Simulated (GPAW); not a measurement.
**MgS: density, localisation and related maps**

```cif
data_structure
_symmetry_space_group_name_H-M 'P 1'
_symmetry_Int_Tables_number 1
_cell_length_a 5.6662
_cell_length_b 5.6662
_cell_length_c 5.6662
_cell_angle_alpha 90.000
_cell_angle_beta 90.000
_cell_angle_gamma 90.000
_cell_volume 181.92
loop_
_atom_site_label
_atom_site_type_symbol
_atom_site_fract_x
_atom_site_fract_y
_atom_site_fract_z
_atom_site_occupancy
S1 S 0.25000 0.75000 0.25000 1
S2 S 0.75000 0.75000 0.75000 1
S3 S 0.75000 0.25000 0.25000 1
S4 S 0.25000 0.25000 0.75000 1
Mg1 Mg 0.50000 0.50000 0.00000 1
Mg2 Mg 0.00000 0.50000 0.50000 1
Mg3 Mg 0.00000 0.00000 0.00000 1
Mg4 Mg 0.50000 0.00000 0.50000 1
```

Space group F-43m; a structure from a database of computed crystals, not necessarily the ambient phase.

The calculation used Kohn-Sham DFT of a periodic cell, AM05, PAW data sets made by gpaw-setup for the functional (GPAW 26.7.0).

Core electrons are frozen (PAW), and the valence fields are smoothed inside the atomic spheres.

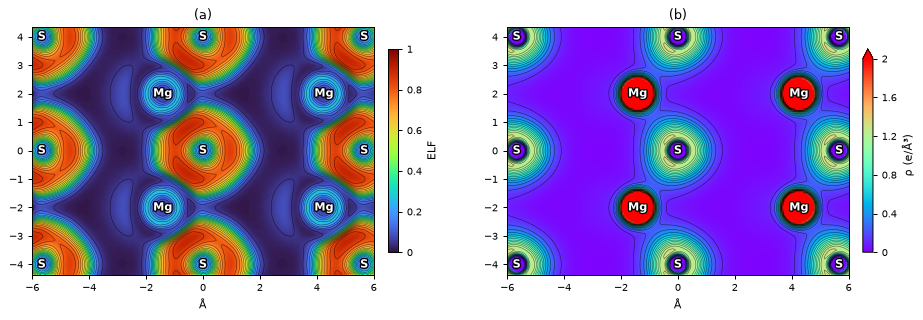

Figure 1. (a) ELF; (b) valence charge density (pseudo) on the (101) plane of the conventional cell.

Interpret the plot.

- Atoms in the plane: S and Mg.
- Mg–S (2.45 Å): the density is about 0.37 e/Å³ at the midpoint; the ELF peaks at about 0.90 in the valence shell of S, 1.0 Å from its nucleus, and falls to about 0.10 next to Mg; a closed-shell, largely ionic contact.
- Between the atoms the lowest density in this plane is 0.01 e/Å³.

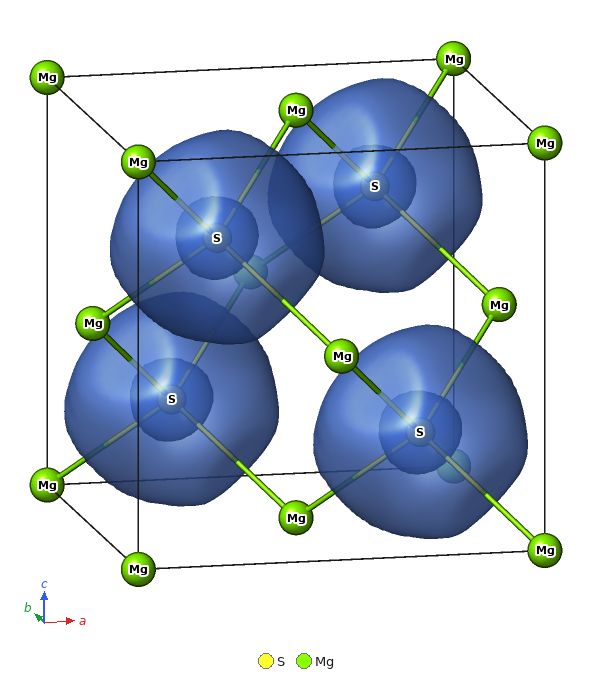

Figure 2. Isosurface of the ELF at 0.65 (blue), seen slightly off an axis. Only the valence region is drawn (cores and ρ < 0.01 e/Å³ removed). Sticks mark near contacts.

Identify the bonds, lone pairs and shells in this picture.

The ELF exceeds this value in four regions wrapped around S (the valence shell of each), counted in one cell of 8 atoms. Any copies at cell faces, edges or corners count once.

Does the calculation make it a metal, or give it a gap?

It is gapped, with a Kohn–Sham gap of 3.4 eV on the k-point mesh, an upper bound to the gap of this method.

Timing: the GPAW run behind this (2 atoms in its input) needed 6.8 s of wall time on one thread of AMD EPYC 7R13 (Zen 3). The host was shared with other jobs.
